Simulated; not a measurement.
# Charge state −1 of Ge_Al in Al2O3 (R-3c), part 2 of 2

How does the lattice of Al2O3 (R-3c) respond to Ge_Al at charge −1, and which states lie at the filling edge? The model is a cell of 80 host atoms with 1 Al taken out and 1 Ge put in.

Plane-wave PAW DFT, PBEsol; relaxation and single points of a defect supercell at fixed charge in a uniform background.

So far: Set-up; Geometry, PBEsol.

## (3) Single point on the relaxed structure

Level of this step: plane-wave PAW DFT, PBEsol; single point of a charged defect supercell on the structure relaxed with PBEsol; PAW set soft_1.

The relaxed structure is kept and the sampling changed to a 2×2×2 shifted mesh. This run also reports how far each state near the gap is spread.

The sampling is now a 2×2×2 shifted mesh.

qm1.point/input.yaml

```yaml
crystal:
  checkpoint: "../qm1.relax.run"
  host: checkpoint
total_charge: -1
basis:
  ecutwfc: 420
  xc_grid: 2
hamiltonian:
  xc: pbesol
  pseudopotentials: { kind: paw, paw: { folder: soft_1 }, xc_functional: pbe }
kpoints:
  mp_grid: { grid: [2, 2, 2], shift: [0.5, 0.5, 0.5] }
scf:
  occupations: { method: fermi_dirac, width: 0.01 }
  max_iter: 100
output:
  forces: true
  eigenvalues: true
  charged_corrections:
    epsilon: [3.29, 3.29, 3.26]
    static_epsilon: [9.66, 9.66, 11.75]
    defect_position: [0.426023, 0.426023, 0.426023]
  eigenstates: { localisation: true }
  populations: true
  band_densities: [{ bands: [v1, v1] }, { bands: [c1, c1] }]
  write_density: true
  write_potential: true
  volumetric_format: npy
checkpoint:
  read: "../qm1.relax.run"
  write: "../qm1.point.run"
  compress: false
  write_wavefunctions: false
  write_every: 100000
```

Run with:

```
$ dft run input.yaml --threads 4 --pin off --max-ram 7536MiB --backend cpu --events-out ev --progress --plain --runs-dir out
```

Numbers of over 12 decimals in the logs are rounded to 6 here.

Output:

```text
[...]
crystal.checkpoint: the structure is that of <dir>, a `relax` run, at its step 8: its result, under pbesol at a charge of -1 e; 80 atoms read, 0 with a starting moment; crystal.structure_sha256 for this input is
[...]
Crystal: 80 atoms, lattice volume = 684.717 Å³
Basis set: ecut = 420 eV, 13355 PW (Γ), exchange–correlation on 144×144×144 points (8 copies of the dense FFT grid, shifted against one another)
Bands: 278, of which v1, the nominal top of the filled ones, is band 198 counted from 1 (197 counted from 0)
Symmetry: 1 space group operations
[...]
k-points: 4 of 8 (time reversal used)
[...]
SCF iter   6: F=-47542.434339 eV  HF=-47542.434339 eV  |F-HF|=9.03e-9  |Δ(HF+E_count)|=   6.40e-8  Δρ=2.81e-6  dr2=4.56e-8  ethr=2.53e-11  ⟨swp⟩=14.0  Hψ=7657  notcnv=0
SCF 1 converged in 6 iterations: F = -47542.434339 eV  dr2 = 4.56e-8
[...]
SCF converged after 6 iterations
Free energy (F): -47542.434339 eV
[...]
Internal energy: -47542.434339 eV  (E = F + TS)
E sigma→0 (E₀):  -47542.434339 eV
Fermi energy:    12.613893 eV
[...]
--- Forces (eV/Å), atoms counted from 1 ---
  atom   1  Al     0.00002132    -0.00020114     0.02431315
  atom   2  Ge     0.00292233    -0.00068874    -0.03628417
  [... 15 atoms left out ...]
  atom  18  O     -0.00002964    -0.02025445    -0.03125942
  [... 1 atom left out ...]
  atom  20  O     -0.01728054    -0.04475349     0.05274857
  [... 4 atoms left out ...]
  atom  25  O     -0.02006248     0.00934757    -0.03199197
  atom  26  O     -0.02857675     0.03855965     0.05373489
  [... 20 atoms left out ...]
  atom  47  O      0.01778544     0.01228093    -0.03264455
  [... 1 atom left out ...]
  atom  49  O      0.04498296     0.00593228     0.05321565
  [... 3 atoms left out ...]
  atom  53  Al    -0.02720247     0.01232815     0.00232186
  [... 9 atoms left out ...]
  atom  63  Al     0.00239940    -0.02978714     0.00391153
  [... 17 atoms left out ...]
  max |Σ_I F_I| component: 1.81e-5 eV/Å
[...]
F Makov-Payne    = n/a  (the rows are of the electrons' constant alone; dft place-levels tells what screens the charge)
[...]
--- Band table (eV) ---
[...]
[... further k-points left out ...]
--- Löwdin populations: 80 sites ---
  site symbol       q [e]
     0     Al      1.7726
     1     Ge     13.1642
  [... 15 atoms left out ...]
    17      O      6.7739
  [... 1 atom left out ...]
    19      O      6.7686
  [... 4 atoms left out ...]
    24      O      6.7739
    25      O      6.7686
  [... 20 atoms left out ...]
    46      O      6.7739
  [... 1 atom left out ...]
    48      O      6.7687
  [... 3 atoms left out ...]
    52     Al      1.7585
  [... 9 atoms left out ...]
    62     Al      1.7585
  [... 17 atoms left out ...]
  spilling = 0.007815 (of n_electrons = 396.000000)
--- Band densities, each state counted as filled ---
  window                                       electrons  max residual (eV)  cut levels
  bands: [v1, v1]                               2.000000             2.0e-9           0
  bands: [c1, c1]                               2.000000             1.0e-4           0
```

It took 81 s on 4 threads of Arm Neoverse V1, shared host; peak memory 3.6 GiB.

The column dr2 measures how far the density is from self-consistency, as an energy; F and HF (Harris–Foulkes) agree once it is small.

Under PBEsol at a 2×2×2 shifted mesh the largest force component on this structure is 0.05 eV/Å.

States next to the filling edge at the first k-point, on the run's own zero (eigenstates.tsv). The participation number counts the atoms that a state is spread over, of 80; bands count from 0.

```
spin  band  energy (eV)  occupation  participation  largest share on  share
both   192        7.479        2.00           22.9               O47   0.10
both   193        7.542        2.00           25.0               O25   0.09
both   194        7.586        2.00           42.1               O18   0.05
both   195        7.695        2.00           27.7               O79   0.07
both   196        7.745        2.00           22.4               O47   0.09
both   197       11.003        2.00            6.0               Ge2   0.32
both   198       14.104        0.00           65.5               Ge2   0.06
both   199       14.687        0.00            7.6               Ge2   0.34
both   200       15.690        0.00           71.3               Ge2   0.04
both   201       15.706        0.00            8.0               Ge2   0.31
both   202       15.713        0.00            8.1               Ge2   0.31
```

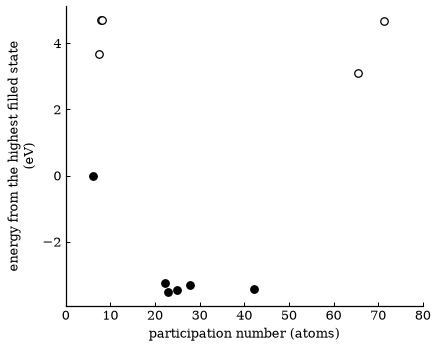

States next to the filling edge at the first k-point: energy against spread. Filled marks are occupied, open marks empty.

Under PBEsol at the first k-point of a 2×2×2 shifted mesh, the highest filled state is spread over 6 of 80 atoms, and the lowest empty one, 3.10 eV above it, is spread over 65 of 80 atoms.

Löwdin populations of the atoms near the centre, and their excess over far atoms of the same element, which can also hold differences between inequivalent host sites (the log counts sites from 0):

```
atom  distance from the centre (Å)  electrons  excess
 Ge2                          0.27     13.164       -
 O47                          2.11      6.774  -0.004
 O25                          2.11      6.774  -0.005
 O18                          2.11      6.774  -0.004
 O26                          2.15      6.769  -0.010
 O49                          2.15      6.769  -0.010
 O20                          2.16      6.769  -0.010
 Al1                          2.57      1.773   0.020
```

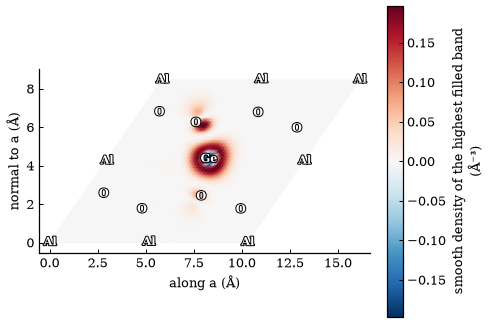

Smooth density of the highest filled band in the ac plane at fractional y = 0.426, through the centre, with atoms of Ge and O and Al within 0.45 Å of it.

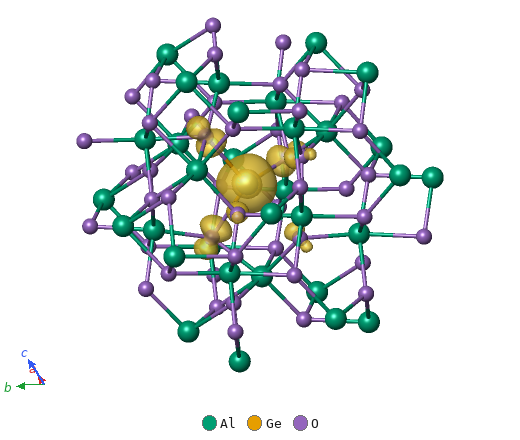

Surfaces of smooth density of the highest filled band = ±0.11 Å⁻³, which hold about 50 % of the integral of its size. The two colours are the two signs. Atoms within 5.5 Å of the centre are drawn.

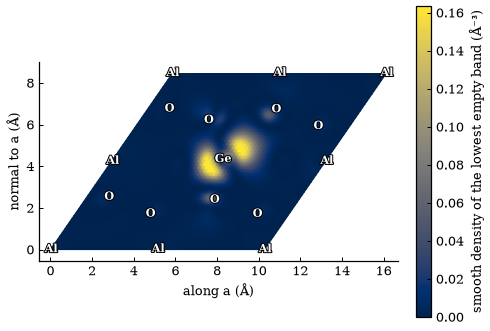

Smooth density of the lowest empty band in the ac plane at fractional y = 0.426, through the centre, with atoms of Ge and O and Al within 0.45 Å of it.

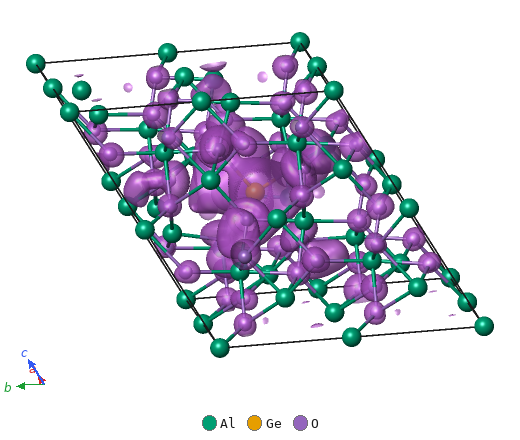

Surface of smooth density of the lowest empty band = 0.005 Å⁻³, which holds about 70 % of the integral of its size. Bonds to atoms that aren't drawn are left out.

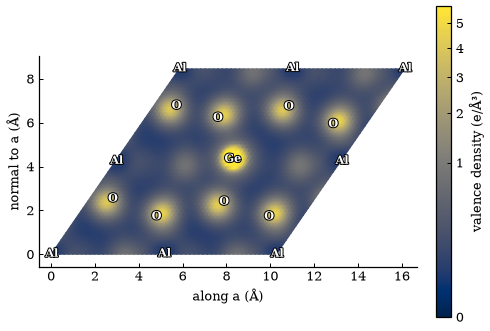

Valence density in the ac plane at fractional y = 0.426, through the centre, with atoms of Ge and O and Al within 0.45 Å of it. It is the smooth field of the valence electrons, not physical close to the nuclei. The colour scale is stretched toward low values.

From the caveats of place-levels on the PBEsol run of this state at a 2×2×2 shifted mesh, each cut to its opening words:

- charge −1: its alignment with the host at atomic sites is doubtful: the mean over the far sites moves by -0.0723 eV from their farther parts to their nearer, more than [...]
- charge −1: its displacements don't fall off away from the defect: farther atoms stand 0.014 Å off the host's places

## (4) What came out

| Property | Result |
| --- | --- |
| charge | −1 |
| total moment | none, the run has no spin polarisation |
| energy gained in the first finished relaxation of this state as set up | 4.91 eV, from the randomly displaced start |
| largest displacement from the ideal sites | 0.31 Å |
| neighbours of Ge2 | O 2.06, O 2.06, O 2.06, O 2.30, O 2.30, O 2.30 Å |
| correction by place-levels, image charge and alignment (PBEsol) | 0.10 eV |
| move of Ge2 off its site | 0.27 Å |
| highest filled state at the first k-point | spread over 6 of 80 atoms |
| lowest empty state at the first k-point | 3.10 eV above it, spread over 65 of 80 atoms |

**Reading.** At charge −1 the cell relaxes by 4.91 eV from its start (a figure that depends in part on that start) in its first finished relaxation; after the last one (PBEsol) atoms stand up to 0.31 Å from the ideal sites; at the first k-point the highest filled state is spread over 6 of 80 atoms and the lowest empty one lies 3.10 eV above it. place-levels (PBEsol) holds charge −1 at 0 μB, and puts (0/−1) at 4.09 eV (no change of the lowest state) above the valence top, with a gap of 6.04 eV. The energy fell by 4.914 eV from the randomly displaced start; against the sites as typed, O49 ends farthest off, by 0.31 Å, once the mean shift is taken out. Against a neutral run at the same places, place-levels reads the difference in charge as narrow (1.20 Å where it is widest against the cell, wide from 1.36 Å); the carrier so read can be that of either run. Keep in mind: PBEsol makes the gap too small and tends to spread out bound carriers.

[Logs are printed without paths, hosts, clocks, repeated set-up lines and the standing remarks that a program may print on its own settings, such as how far it seeks lower states.]

[Hosts, paths, dates, database ids (printed as entryN), source tags and the programs' standing remarks are cut or masked in the printed files.]

[A defect's name tells the site on which it was built; relaxed atoms can leave that site.]

[For some hosts the program warned that the k-mesh of the response run may be too coarse for force constants and the static dielectric constant; such warnings are not shown here.]
